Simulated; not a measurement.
**Polarisability and absorbance of two-dimensional NiH2O2 (model structure)**

Aim: how much light one layer of NiH2O2 (model structure) absorbs, and at which energies. The cell was made here by substitution or stacking, whether or not such a phase is known.

Method: DFT, PBE, plane-wave PAW, default files, scalar-relativistic, independent-particle optical response without local fields.

## (1) Set-up

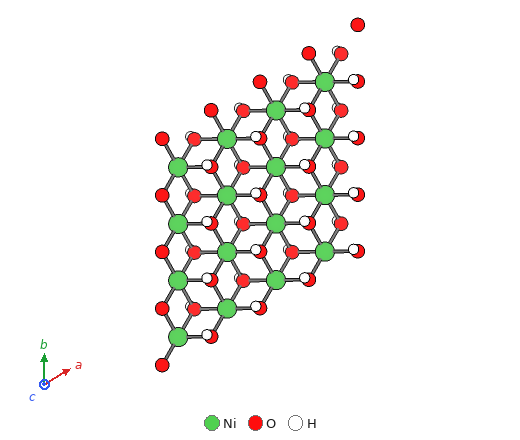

The starting structure, seen from above (nickel green, oxygen red, hydrogen white). 4×4×1 cells are drawn. Bonds to atoms that aren't drawn are left out. Some periodic images of atoms are drawn too.

The cell holds 5 atoms: 1 Ni, 2 O and 2 H. Its edges and angles: a = 3.036 Å, b = 3.036 Å, c = 31.379 Å, α = 90.0°, β = 90.0°, γ = 59.8°. All Mg replaced by Ni in a single layer of MgH2O2. Vacuum lies along c. The height across the vacuum is the one that the program set for its solve, not the one typed.

## (2) Relaxation

Spectra hang on bond lengths, so the cell is first brought to its minimum.

This step: DFT, PBE, plane-wave PAW, default files, scalar-relativistic, relaxation.

File input.yaml:

```yaml
crystal:
  lattice:
    - [3.03551772, 0.0, 0.0]
    - [1.52781565, 2.62300345, 0.0]
    - [0.0, 0.0, 19.97103023]
  atoms:
    - { symbol: Ni, position: [0.32734111, 0.33081311, 0.5], spin: 1.0 }
    - { symbol: O, position: [0.0, 0.0, 0.55013869] }
    - { symbol: O, position: [0.65815421, 0.65815421, 0.44986131] }
    - { symbol: H, position: [0.91421383, 0.07616783, 0.5948791] }
    - { symbol: H, position: [0.58198638, 0.74394038, 0.4051209] }
  periodic: [true, true, false]
magnetization:
  spin_polarized: true
kpoints:
  mp_grid: { grid: [10, 10, 1] }
scf:
  occupations: { method: fermi_dirac, width: 0.05 }
hamiltonian:
  xc: pbe
  pseudopotentials: { kind: paw }
output:
  forces: true
  stress: true
relax:
  f_tol: 0.02
  max_steps: 50
  cell: {}
```

The run is started by

```sh
dft run input.yaml --threads 4 --pin off --max-ram 8192MiB --backend cpu --events-out ev --progress --plain --runs-dir out
```

Numbers of over 12 decimals in the logs are rounded to 6 here.

What it wrote:

```text
Warning: crystal.periodic: the lattice vector that does not repeat stood 0.000° off the slab's normal, 19.971 Å along it as the deck builds it. The run solves the slab on a vector along the normal, 31.379 Å long, with every atom where it was (on the deck's vector they left 16.18 Å outside them, and the widest stretch free of ions among them is 1.00 Å). A fractional position that the run reports is one of the run's ce [...]
crystal.periodic: the lattice vector that does not repeat stood 0.000° off the slab's normal, 19.971 Å along it as the deck builds it. The run solves the slab on a vector along the normal, 31.379 Å long, with every atom where it was (on the deck's vector they left 16.18 Å outside them, and the widest stretch free of ions among them is 1.00 Å). A fractional position that the run reports is one of the run's cell, which [...]
Engine: dft, x86_64-unknown-linux-gnu
Pseudopotentials: kind: paw
Pseudopotential: Ni, paw, valence charge 18, recommended cutoff 420 eV (normal), Ni.paw
Pseudopotential: O, paw, valence charge 6, recommended cutoff 420 eV (normal), O.paw
Pseudopotential: H, paw, valence charge 1, recommended cutoff 420 eV (normal), H.paw
Functional definition: PBE
  parameter kappa = 0.804
  parameter beta = 0.066725
  exchange = pbe_x(kappa = kappa, mu = beta*pi^2/3)
  correlation = pbe_c(beta = beta)
Crystal: 5 atoms, lattice volume = 249.848 Å³
Basis set: ecut = 420 eV, 4825 PW (Γ), exchange–correlation on 48×48×432 points (8 copies of the dense FFT grid, shifted against one another)
Bands: 22, of which v1, the nominal top of the filled ones, is band 16 counted from 1 (15 counted from 0)
Symmetry: 2 space group operations
Space group: C2 (ITA 5), of the structure as read, at distance tolerance 6.3e-5 Å
Magnetic group: BNS 5.13 (UNI 20), of the structure as read, at distance tolerance 6.3e-5 Å
k-points: 31 of 100 (time reversal used)
Non-local potential: Ni, projectors of the file, l = 0: 3, l = 1: 2, l = 2: 3, l = 3: 1
Non-local potential: O, projectors of the file, l = 0: 2, l = 1: 2, l = 2: 1
Non-local potential: H, projectors of the file, l = 0: 2, l = 1: 1
PAW form: soft (Blöchl's): semilocal exchange-correlation on the pseudo side does not see the compensation charge
PAW one-centre angular grid: Ni, 590 points (default); XC on 64 Gauss nodes
PAW one-centre angular grid: O, 110 points (default); XC on 64 Gauss nodes
PAW one-centre angular grid: H, 110 points (default); XC on 64 Gauss nodes
Initial density: superposition of atomic densities (neutral atoms: chi_scale 0, normalization atom)
Starting moments: Σ|m| = 1 μB on 1 of 5 sites
Initial wavefunctions: pseudopotential atomic-orbital guess
Functional: x = pbe(κ = 0.804, μ = 0.219515), c = pbe(β = 0.066725)
SCF iter   1: F=—  HF=-7006.802577 eV  |F-HF|=—  |Δ(HF+E_count)|=         —  Δρ=4.73e-2 (↑4.73e-2 ↓4.56e-2)  dr2=1.04e1  dr2_m=2.36e0  M=1.994 μB ∫|m|=2.014 μB  β_m=0.30  ethr=3.10e-3  ⟨swp⟩=13.3  Hψ=10108  notcnv=0
Mixer restart at iter 1: flushing history
preconditioner: auto → Resta (q_TF=auto, 1.937 Å⁻¹)  ε∞=1.6  [insulator: Δε(μ)=0.392 eV  Ē_g=14.298 eV  σ=0.050 eV  W_gap=0.95  n_scr=18 (ndim 8)  ℏωp=11.5 eV  f_vac=0.796  D(μ)=0.11/eV (n_scr^D=2)  ε∞_Penn≈1.6  vacuum switching on, ρ_ref=1.5e-2 e/Å³]
spin=Collinear: Resta preconditioning applied to the charge; magnetization (m = ρ↑ − ρ↓) channel mixes plain (no charge-response kernel on spin).
SCF iter   2: F=—  HF=-7004.570956 eV  |F-HF|=—  |Δ(HF+E_count)|=    2.23e0  Δρ=2.69e-2 (↑2.69e-2 ↓2.39e-2)  dr2=1.55e0  dr2_m=9.88e-1  M=2.000 μB ∫|m|=2.019 μB  β_m=0.41  ethr=3.10e-3  ⟨swp⟩=3.6  Hψ=3223  notcnv=0  defer=62
SCF iter   3: F=—  HF=-7005.043449 eV  |F-HF|=—  |Δ(HF+E_count)|=   4.72e-1  Δρ=1.38e-2 (↑8.20e-3 ↓1.38e-2)  dr2=1.73e-1  dr2_m=1.92e-1  M=2.000 μB ∫|m|=2.028 μB  β_m=0.52  ethr=3.10e-3  ⟨swp⟩=4.0  Hψ=3448  notcnv=0  defer=63
SCF iter   4: F=—  HF=-7005.215052 eV  |F-HF|=—  |Δ(HF+E_count)|=         —  Δρ=6.37e-3 (↑6.37e-3 ↓5.79e-3)  dr2=2.27e-1  dr2_m=8.62e-3  M=2.000 μB ∫|m|=2.038 μB  β_m=0.52  ethr=5.42e-4  ⟨swp⟩=3.5  Hψ=3094  notcnv=0  defer=65
SCF iter   5: F=—  HF=-7005.201833 eV  |F-HF|=—  |Δ(HF+E_count)|=   1.32e-2  Δρ=2.86e-3 (↑2.86e-3 ↓2.58e-3)  dr2=4.24e-2  dr2_m=1.36e-4  M=2.000 μB ∫|m|=2.048 μB  β_m=0.43  ethr=5.42e-4  ⟨swp⟩=3.1  Hψ=3288  notcnv=0  defer=61
SCF iter   6: F=—  HF=-7005.189578 eV  |F-HF|=—  |Δ(HF+E_count)|=   1.23e-2  Δρ=6.97e-4 (↑6.97e-4 ↓5.13e-4)  dr2=1.28e-3  dr2_m=1.98e-4  M=2.000 μB ∫|m|=2.047 μB  β_m=0.71  ethr=1.33e-4  ⟨swp⟩=3.0  Hψ=2676  notcnv=0  defer=57
SCF iter   7: F=—  HF=-7005.189501 eV  |F-HF|=—  |Δ(HF+E_count)|=   7.73e-5  Δρ=2.58e-4 (↑2.58e-4 ↓2.04e-4)  dr2=2.58e-4  dr2_m=1.64e-5  M=2.000 μB ∫|m|=2.050 μB  β_m=0.70  ethr=4.01e-6  ⟨swp⟩=2.7  Hψ=2692  notcnv=0  defer=61
SCF iter   8: F=—  HF=-7005.189443 eV  |F-HF|=—  |Δ(HF+E_count)|=   5.77e-5  Δρ=5.26e-5 (↑2.73e-5 ↓5.26e-5)  dr2=3.28e-6  dr2_m=3.23e-6  M=2.000 μB ∫|m|=2.050 μB  β_m=0.85  ethr=8.06e-7  ⟨swp⟩=2.4  Hψ=2430  notcnv=0  defer=59
SCF iter   9: F=—  HF=-7005.189447 eV  |F-HF|=—  |Δ(HF+E_count)|=   3.70e-6  Δρ=1.06e-5 (↑1.06e-5 ↓7.81e-6)  dr2=2.16e-7  dr2_m=1.26e-7  M=2.000 μB ∫|m|=2.051 μB  β_m=0.88  ethr=1.02e-8  ⟨swp⟩=3.0  Hψ=2509  notcnv=0  defer=59
SCF iter  10: F=—  HF=-7005.189447 eV  |F-HF|=—  |Δ(HF+E_count)|=   8.16e-8  Δρ=4.12e-6 (↑4.12e-6 ↓1.93e-6)  dr2=1.11e-7  dr2_m=8.82e-9  M=2.000 μB ∫|m|=2.051 μB  β_m=0.81  ethr=6.75e-10  ⟨swp⟩=3.3  Hψ=2789  notcnv=0  defer=59
SCF iter  11: F=-7005.189447 eV  HF=-7005.189447 eV  |F-HF|=3.64e-9  |Δ(HF+E_count)|=   2.09e-9  Δρ=1.72e-6 (↑4.42e-7 ↓1.72e-6)  dr2=5.71e-9  dr2_m=2.37e-9  M=2.000 μB ∫|m|=2.051 μB  ethr=3.13e-10  ⟨swp⟩=3.0  Hψ=5183  notcnv=0
SCF 1 converged in 11 iterations: F = -7005.189447 eV  dr2 = 5.71e-9
  greatest PAW one-centre occupation: 1.002 electrons in one spin orbital (limit 2), on the Ni atom at site 0 (counted from 0), in its partial waves of l = 1
relax step   1: F+E_penalty+E_count = -7005.18944706 eV  Δ(F+E_penalty+E_count) = +0.000e0 eV  max|allowed force component| = 2.299e0 eV/Å  Δτ_max = 0.0000 Å  P = +5.931 N/m  Ω = 249.848 Å³  fix = [c, alpha, beta]  reactions: c +0.000 N/m; alpha -0.000, beta -0.000 N/m/rad  (11 SCF iters, dr2 threshold 1.00e-7 eV, accepted)
Crystal: 5 atoms, lattice volume = 256.725 Å³
Basis set: ecut = 420 eV, 4985 PW (Γ), exchange–correlation on 48×48×432 points (8 copies of the dense FFT grid, shifted against one another)
Initial density: handed on by an earlier stage of this run
[...]
relax step   8: F+E_penalty+E_count = -7005.44733735 eV  Δ(F+E_penalty+E_count) = -2.422e-2 eV  max|allowed force component| = 3.502e-3 eV/Å  Δτ_max = 0.0000 Å  P = +0.474 N/m  Ω = 268.243 Å³  fix = [c, alpha, beta]  reactions: c +0.000 N/m; alpha -0.000, beta -0.000 N/m/rad  stress off target by 4.86e-1 N/m on what of the cell is left free  SCF on the basis re-selected at this cell (its energy is not comparable with the rows above)  (16 SCF iters)
relax step   9: F+E_penalty+E_count = -7005.44664591 eV  Δ(F+E_penalty+E_count) = +6.914e-4 eV  max|allowed force component| = 9.776e-3 eV/Å  Δτ_max = 0.0053 Å  P = +0.071 N/m  Ω = 270.543 Å³  energy of the carried Pulay correction = -1.979e-3 eV  fix = [c, alpha, beta]  reactions: c +0.000 N/m; alpha -0.000, beta -0.000 N/m/rad  (8 SCF iters, dr2 threshold 3.10e-7 eV, accepted)
relax step  10: F+E_penalty+E_count = -7005.44622147 eV  Δ(F+E_penalty+E_count) = +4.244e-4 eV  max|allowed force component| = 5.905e-4 eV/Å  Δτ_max = 0.0016 Å  P = -0.012 N/m  Ω = 271.065 Å³  energy of the carried Pulay correction = -2.443e-3 eV  fix = [c, alpha, beta]  reactions: c -0.000 N/m; alpha +0.000, beta +0.000 N/m/rad  (8 SCF iters, dr2 threshold 6.95e-9 eV, accepted)
iter 1 solved again at ethr=4.23e-7 eV; its pass at ethr=3.10e-3 eV (dr2=1.35e-4 eV) is discarded
SCF iter   1: F=—  HF=-7005.441848 eV  |F-HF|=—  |Δ(HF+E_count)|=         —  Δρ=1.27e-4 (↑7.20e-5 ↓1.27e-4)  dr2=2.45e-6  dr2_m=1.04e-5  M=2.000 μB ∫|m|=2.050 μB  β_m=0.65  ethr=4.23e-7  ⟨swp⟩=4.1  Hψ=11684  notcnv=0
preconditioner: auto → Resta (q_TF=auto, 1.911 Å⁻¹)  ε∞=2.1  [insulator: Δε(μ)=1.108 eV  Ē_g=10.528 eV  σ=0.050 eV  W_gap=1.00  n_scr=18 (ndim 8)  ℏωp=11.0 eV  f_vac=0.819  D(μ)=0.00/eV (n_scr^D=0)  ε∞_Penn≈2.1  vacuum switching on, ρ_ref=8.0e-3 e/Å³]
spin=Collinear: Resta preconditioning applied to the charge; magnetization (m = ρ↑ − ρ↓) channel mixes plain (no charge-response kernel on spin).
SCF iter   2: F=—  HF=-7005.447099 eV  |F-HF|=—  |Δ(HF+E_count)|=   5.25e-3  Δρ=4.49e-5 (↑2.61e-5 ↓4.49e-5)  dr2=7.38e-7  dr2_m=1.28e-6  M=2.000 μB ∫|m|=2.050 μB  β_m=0.61  ethr=7.65e-9  ⟨swp⟩=3.1  Hψ=3131  notcnv=0
SCF iter   3: F=—  HF=-7005.448575 eV  |F-HF|=—  |Δ(HF+E_count)|=   1.48e-3  Δρ=9.51e-6 (↑7.17e-6 ↓9.51e-6)  dr2=3.12e-7  dr2_m=2.87e-8  M=2.000 μB ∫|m|=2.050 μB  β_m=0.55  ethr=2.31e-9  ⟨swp⟩=3.2  Hψ=2931  notcnv=0  defer=2
SCF iter   4: F=—  HF=-7005.448672 eV  |F-HF|=—  |Δ(HF+E_count)|=   9.69e-5  Δρ=1.98e-6 (↑1.89e-6 ↓1.98e-6)  dr2=2.30e-8  dr2_m=1.53e-9  M=2.000 μB ∫|m|=2.050 μB  β_m=0.54  ethr=9.75e-10  ⟨swp⟩=3.1  Hψ=3029  notcnv=0  defer=2
SCF iter   5: F=—  HF=-7005.448677 eV  |F-HF|=—  |Δ(HF+E_count)|=   5.82e-6  Δρ=1.33e-6 (↑7.79e-7 ↓1.33e-6)  dr2=1.19e-8  dr2_m=9.32e-10  M=2.000 μB ∫|m|=2.050 μB  β_m=0.67  ethr=7.20e-11  ⟨swp⟩=2.5  Hψ=2378  notcnv=0  defer=2
SCF iter   6: F=—  HF=-7005.448678 eV  |F-HF|=—  |Δ(HF+E_count)|=   8.88e-7  Δρ=7.61e-7 (↑2.85e-7 ↓7.61e-7)  dr2=1.72e-9  dr2_m=3.07e-10  M=2.000 μB ∫|m|=2.050 μB  β_m=0.70  ethr=3.73e-11  ⟨swp⟩=2.3  Hψ=2031  notcnv=0  defer=2
SCF iter   7: F=—  HF=-7005.448697 eV  |F-HF|=—  |Δ(HF+E_count)|=   1.87e-5  Δρ=3.16e-7 (↑1.41e-7 ↓3.16e-7)  dr2=5.79e-10  dr2_m=7.00e-11  M=2.000 μB ∫|m|=2.050 μB  β_m=0.78  ethr=5.39e-12  ⟨swp⟩=3.4  Hψ=2798  notcnv=0  defer=2
SCF iter   8: F=—  HF=-7005.448697 eV  |F-HF|=—  |Δ(HF+E_count)|=   7.14e-8  Δρ=6.22e-8 (↑3.26e-8 ↓6.22e-8)  dr2=6.51e-12  dr2_m=4.66e-12  M=2.000 μB ∫|m|=2.050 μB  β_m=0.83  ethr=1.81e-12  ⟨swp⟩=2.4  Hψ=2283  notcnv=0  defer=2
iter 9 met the thresholds in force, and the SCF goes on: an eigenvalue changes by 0.09 meV, over its tolerance of 0.05 meV (output.eigenvalues, Limitations)
SCF iter   9: F=-7005.448697 eV  HF=-7005.448697 eV  |F-HF|=2.82e-11  |Δ(HF+E_count)|=   1.82e-9  Δρ=2.00e-8 (↑9.98e-9 ↓2.00e-8)  dr2=2.85e-12  dr2_m=2.82e-13  M=2.000 μB ∫|m|=2.050 μB  β_m=0.84  ethr=1.00e-12  ⟨swp⟩=5.5  Hψ=6400  notcnv=0
SCF iter  10: F=-7005.448697 eV  HF=-7005.448697 eV  |F-HF|=2.18e-11  |Δ(HF+E_count)|=  2.55e-11  Δρ=7.60e-9 (↑5.42e-9 ↓7.60e-9)  dr2=7.28e-13  dr2_m=3.81e-14  M=2.000 μB ∫|m|=2.050 μB  ethr=1.00e-12  ⟨swp⟩=4.4  Hψ=5459  notcnv=0
SCF 11 converged in 10 iterations: F = -7005.448697 eV  dr2 = 7.28e-13
relax step  11: F+E_penalty+E_count = -7005.44869705 eV  Δ(F+E_penalty+E_count) = -2.476e-3 eV  max|allowed force component| = 9.440e-4 eV/Å  Δτ_max = 0.0000 Å  P = +0.003 N/m  Ω = 271.065 Å³  fix = [c, alpha, beta]  reactions: c +0.000 N/m; alpha -0.000, beta -0.000 N/m/rad  stress off target by 3.93e-3 N/m on what of the cell is left free  SCF on the basis re-selected at this cell (its energy is not comparable with the rows above)  (10 SCF iters)
basis re-selected at this cell: Δ(F+E_penalty+E_count) = -2.476e-3 eV, ΔP = +0.015 N/m vs the last step (what re-selecting the basis moved, of the pressure what is left beyond the Pulay correction that the steps carried, after the strain that the cell walked since its last selection, with what the two solves' SCF thresholds leave and, on support functions, any second-order correction that the steps lacked; it is no m [...]
SCF converged after 10 iterations
an eigenvalue changed by more than its tolerance at an iteration that met the thresholds in force, so the SCF went on 1 time: the last check found none over its tolerance
Magnetization: 2.0000 μB (17.0000 up, 15.0000 down)
Absolute magnetization: 2.0490 μB (∫|ρ↑−ρ↓|, with the PAW one-centre terms)
Spin contamination: 0.0024 ħ² per cell (⟨S²⟩ above its minimum at these occupations)
Per-site moments (μB) at R_I (Å): [(1.597208, 0.857049), (0.071587, 0.399346), (0.071587, 0.399346), (0.00139784, 0.399346), (0.00139784, 0.399346)]
Free energy (F): -7005.448697 eV
Harris-Foulkes:  -7005.448697 eV  (|F-HF|=2.18e-11)
Internal energy: -7005.448697 eV  (E = F + TS)
E sigma→0 (E₀):  -7005.448697 eV
Entropy (-TS):   -0.000001 eV (-0.000 meV/atom)
Fermi energy:    -1.941086 eV
--- Per-component energies (eV) ---
  E_band       = -816.866123
  E_kinetic    = 653.002931
  E_local      = -78603.498299  (includes V_loc(G=0)·N_el)
  E_nonlocal   = 742.739388
  E_hartree    = 38654.461364
  E_xc         = -246.220569
  E_vxc        = -315.270575  (∫ρ·V_xc dr)
  E_paw        = -1950.626789  (= ΣΔE_a)
  E_vpaw       = -602.765138  (= ΣTr[D̂ρ^β])
  E_aug_tail   = 0.003044  (compensation charges beyond the density's cutoff)
  E_ewald      = 33744.690233
  E_smearing   = -0.000001  (= −TS)
  E_closure    = 0.000000  (closes the sum)
  Σ components = -7005.448697   (vs F -7005.448697, Δ=0.00e0)
--- Forces (eV/Å), atoms counted from 1 ---
  atom   1  Ni     0.00004268    -0.00007424    -0.00000000
  atom   2  O     -0.00009974     0.00000944     0.00019864
  atom   3  O      0.00004204     0.00009094    -0.00019864
  atom   4  H      0.00002925    -0.00000066    -0.00094401
  atom   5  H     -0.00001415    -0.00002561     0.00094401
  max |Σ_I F_I| component: 1.39e-7 eV/Å
--- 2D stress c σ (N/m, compression-positive) ---
        0.002747      -0.000678      -0.000000
       -0.000678       0.003536      -0.000000
       -0.000000      -0.000000       0.000000
  P = ½ c Tr σ = 0.0031 N/m
--- Relaxed structure (9 steps of the walk, 8 accepted, 2 SCFs on fresh bases) ---
  F+E_penalty+E_count = -7005.44869705 eV   max|allowed force component| = 9.440e-4 eV/Å   (the final SCF, on the basis selected at the relaxed cell)
  cell:  # Å, volume = 271.0648 Å³
    - [3.158298, -0.00599181, 0]
    - [1.584435, 2.732114, 0]
    - [0, 0, 31.379333]
  atoms:
    - { symbol: Ni, position: [0.296339, 0.361815, 0.318219] }
    - { symbol: O, position: [-0.036987, 0.028484, 0.349959] }
    - { symbol: O, position: [0.629670, 0.695141, 0.286480] }
    - { symbol: H, position: [0.962998, 0.028479, 0.380811] }
    - { symbol: H, position: [0.629676, 0.695156, 0.255628] }
```

Wall time 27 s (4 threads of AMD EPYC 9R45, shared host); peak memory 0.81 GiB; 1.7 min of CPU time.

With the open boundary the program solves in a cell lengthened to 31.4 Å along the normal; volumes below are of that cell.

Step by step:

```csv
step,energy less that of the first step (eV),largest force component (eV/Å),volume (Å³)
1,0.0000,2.2987,249.85
2,-0.1669,0.5069,256.72
3,-0.2157,0.3623,265.94
4,-0.2281,0.2465,269.80
5,-0.2262,0.5344,269.45
6,-0.2332,0.0456,268.62
7,-0.2337,0.0053,268.24
8*,-0.2579,0.0035,268.24
9,-0.2572,0.0098,270.54
10,-0.2568,0.0006,271.06
11*,-0.2593,0.0009,271.06
```

Relaxation steps marked * repeat the geometry before them on a plane-wave basis chosen anew for their cell, so energy and pressure can jump there. Relaxation step 5 was tried and not accepted.

The run keeps the 2 symmetry operations that it works with, so distortions that break them were not tested.

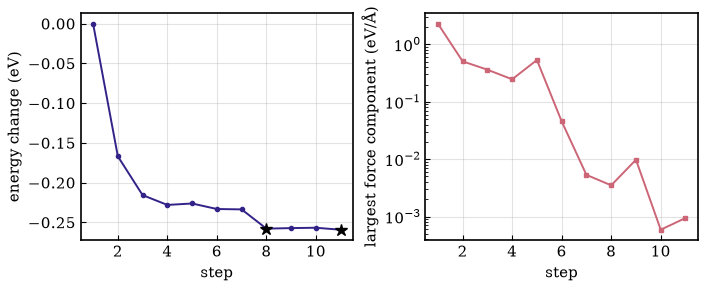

Energy and largest force along the relaxation. Stars mark steps on a basis chosen anew.

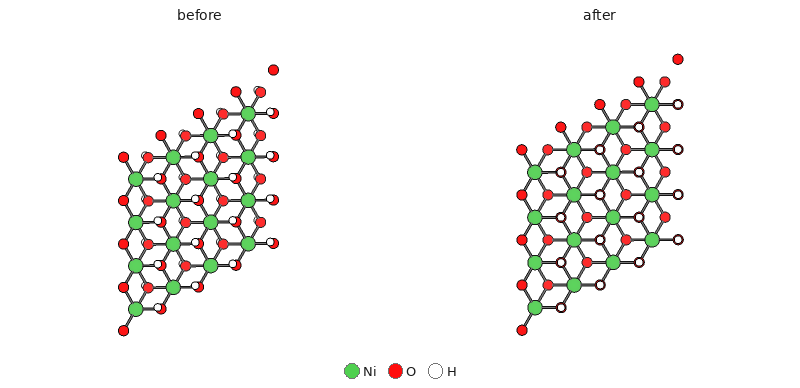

Before and after, at one scale. Bonds to atoms that aren't drawn are left out.

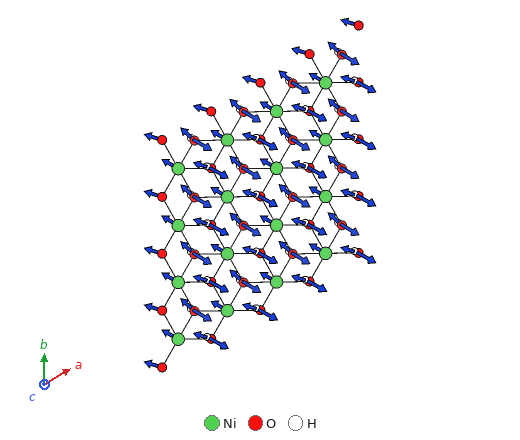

Displacements in the relaxation, exaggerated, measured against the changing cell; the longest in the cell stands for 0.17 Å. Bonds to atoms that aren't drawn are left out. 4×4×1 cells are drawn. Some periodic images of atoms are drawn too.

```csv
cell as run,before,after,change
a (Å),3.036,3.158,+4.0 %
b (Å),3.036,3.158,+4.0 %
γ (°),59.78,60.00,+0.4 %
```

The atoms that moved most (Å, along periodic axes as changes of fractional coordinates times the final cell, across vacuum about the mean position):

```csv
atom,dx,dy,dz,length
H5,0.073,-0.134,-0.069,0.167
H4,0.079,-0.131,0.069,0.167
O2,-0.072,0.078,-0.005,0.106
O3,-0.031,0.101,0.005,0.106
Ni1,-0.049,0.085,0.000,0.098
```

Final coordinates:

```cif
data_structure
_symmetry_space_group_name_H-M 'P 1'
_symmetry_Int_Tables_number 1
_cell_length_a 3.1583
_cell_length_b 3.1583
_cell_length_c 31.3793
_cell_angle_alpha 90.000
_cell_angle_beta 90.000
_cell_angle_gamma 59.998
_cell_volume 271.06
loop_
_atom_site_label
_atom_site_type_symbol
_atom_site_fract_x
_atom_site_fract_y
_atom_site_fract_z
_atom_site_occupancy
Ni1 Ni 0.29634 0.36182 0.31822 1
O2 O 0.96301 0.02848 0.34996 1
O3 O 0.62967 0.69514 0.28648 1
H4 H 0.96300 0.02848 0.38081 1
H5 H 0.62968 0.69516 0.25563 1
```

The relaxation ends with a largest force component of 9.4e-4 eV/Å.

(Continued in part 2 of 2.)

[Logs are printed without paths, hosts, clocks, repeated set-up lines and the standing remarks that a program may print on its own settings, such as how far it seeks lower states.]

[Hosts, paths, dates, database ids (printed as entryN), source tags and the programs' standing remarks are cut or masked in the printed files.]
